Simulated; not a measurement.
# How fast a defect catches a hole: V_O(2) in Li₂Si₂O₅

An O vacancy (V_O(2)) in Li₂Si₂O₅ (Ccc2), in a supercell of 72 atoms. It takes up a hole and goes from charge 0 to +1, without light: the energy goes into the lattice (LDA curves).

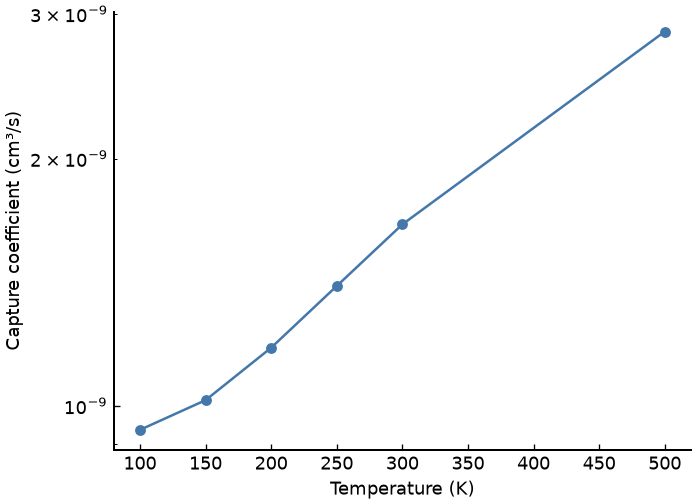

At 300 K the coefficient is 1.7 × 10⁻⁹ cm³/s. With 1 × 10¹⁷ such defects per cm³ a free hole would last about 6.0 × 10⁻⁹ s if nothing else caught it; capture with light isn't counted. From 100 to 500 K it changes by a factor of 3.1, upwards, as is usual for capture by vibrations. The rate allows for one effective coordinate of the defect and for a long-range polar vibration of the host, which can carry much of it. In LDA each capture sets 0.39 eV free, which goes into vibrations; as the gap is too small there, the true figure may well be larger. Such rates depend exponentially on the curves, so errors of a power of ten or more are common, and a semilocal functional misplaces the level.

Values given without a source come from calculations.

Wall times in the study that this comes from, which may hold more runs than are used here, all on 4 threads of AMD EPYC 9R45 (Zen 5), shared host:

| run | level | formula | atoms | charge | k-mesh | cutoff | runs | wall time |
| --- | --- | --- | --- | --- | --- | --- | --- | --- |
| relaxation of atoms | LDA | Li2Si2O5 | 72 | 0 | 1×1×1 | 420 eV | 2 | 5 to 8.9 s each |
| relaxation of atoms | LDA, spin-polarised | Li16Si16O39 | 71 | +1 | 1×1×1 | 420 eV | 1 | 30 s |
| relaxation of atoms | LDA | Li16Si16O39 | 71 | 0 | 1×1×1 | 420 eV | 1 | 12 s |
| relaxation of atoms | LDA | Li2Si2O5 | 18 | 0 | 2×2×1 | 420 eV | 1 | 1.4 s |
| SCF and fields at the nuclei | LDA, spin-polarised | Li16Si16O39 | 71 | +1 | 1×1×1 | 420 eV | 1 | 8.2 s |
| SCF | LDA | Li16Si16O39 | 71 | 0 | 1×1×1 | 420 eV to 820 eV | 3 | 1.9 to 6.9 s each |
| SCF and bands | LDA | Li2Si2O5 | 18 | 0 | 2×2×1 to 5×5×6 | 420 eV | 2 | 12 to 22 s each |
| SCF, from a saved state | LDA, spin-polarised | Li16Si16O39 | 71 | +1 | 1×1×1 | 420 eV | 9 | 2 to 6.5 s each |
| SCF, from a saved state | LDA | Li16Si16O39 | 71 | 0 | 1×1×1 | 420 eV to 820 eV | 13 | 1 to 6 s each |
| SCF and states at listed k-points, from a saved state | LDA | Li2Si2O5 | 18 | 0 | 5×5×6 | 420 eV | 1 | 2.4 s |
| DFPT phonons | LDA | Li2Si2O5 | 18 | 0 | 4×4×5 | 420 eV | 1 | 1.9 min |
| capture-carriers (post-processing) | LDA | Li16Si16O39 | 71 | +1 | – | – | 1 | 0.25 s |

Each time is that of one step. Some steps read the files of earlier runs, which need not all be listed here.
